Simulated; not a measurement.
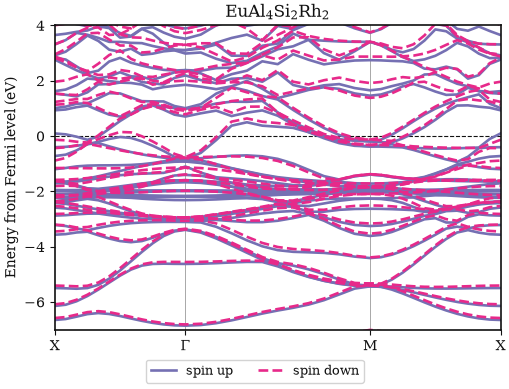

Band structure. Energies are counted from the Fermi level.

This input was run:

```
crystal:
  lattice:
    - [4.1994409099, 0.0, 0.0]
    - [0.0, 4.1994409099, 0.0]
    - [0.0, 0.0, 23.3023882536]
  atoms:
    - { symbol: Rh, position: [0.0, 0.0, 0.3278501372] }
    - { symbol: Al, position: [0.0, 0.5, 0.3803896989] }
    - { symbol: Al, position: [0.5, 0.0, 0.3803896989] }
    - { symbol: Si, position: [0.5, 0.5, 0.4489895726] }
    - { symbol: Eu, position: [0.0, 0.0, 0.5000009575], spin: 7.58 }
    - { symbol: Si, position: [0.5, 0.5, 0.5510110077] }
    - { symbol: Al, position: [0.0, 0.5, 0.6196091748] }
    - { symbol: Al, position: [0.5, 0.0, 0.6196091748] }
    - { symbol: Rh, position: [0.0, 0.0, 0.6721505774] }
basis:
  ecutwfc: 420
kpoints:
  mp_grid: { grid: [6, 6, 1] }
  band_path:
    path: [[0.5, 0, 0], [0, 0, 0], [0.5, 0.5, 0], [0.5, 0, 0]]
    npoints: 12
hamiltonian:
  xc: pbe
  hubbard: { sites: [{ species: Eu, l: f, u_eff: 6.0 }] }
scf:
  occupations: { method: gaussian, width: 0.1 }
  lower_state_search: "off"
  n_extra_bands: 29
output:
  forces: true
  eigenvalues: true
  hubbard: { sites: [{ species: Eu, l: f }] }
  populations: true
  fatbands: true
  write_density: true
  write_potential: true
  elf: true
  volumetric_format: npy
magnetization:
  spin_polarized: true
efield:
  axis: 3
  dipole_correction: true
  ramp_width: 0.04
checkpoint:
  read: start.run
  write: ck
  compress: false
  write_wavefunctions: false
  write_every: 100000
```

Launched with:
```bash
dft run input.yaml --threads 2 --pin off --max-ram 5632MiB --backend cpu --events-out ev --progress --plain --runs-dir out
```

**Does this material conduct, going by its bands?**

A metal: 4 spin-up and 4 spin-down bands cross the Fermi level along this path.

**On which lines of the path do bands cross the Fermi level?**

Bands cross the Fermi level on every line of the path.

**Which levels at Γ lie nearest to the Fermi level?**

At Γ the nearest levels lie 0.77 eV below and 0.71 eV above the Fermi level.

The run may have settled in a state above the lowest, so this need not be the ground state. Spin-orbit coupling is left out, which matters for Eu.

Cost: the PBE+U single point behind this (9 atoms in its input) took 98 s on 2 threads of Intel Xeon Platinum 8488C (Sapphire Rapids), with a peak memory of 1.9 GiB. The host was shared, so the time is rough. The program was a development build.
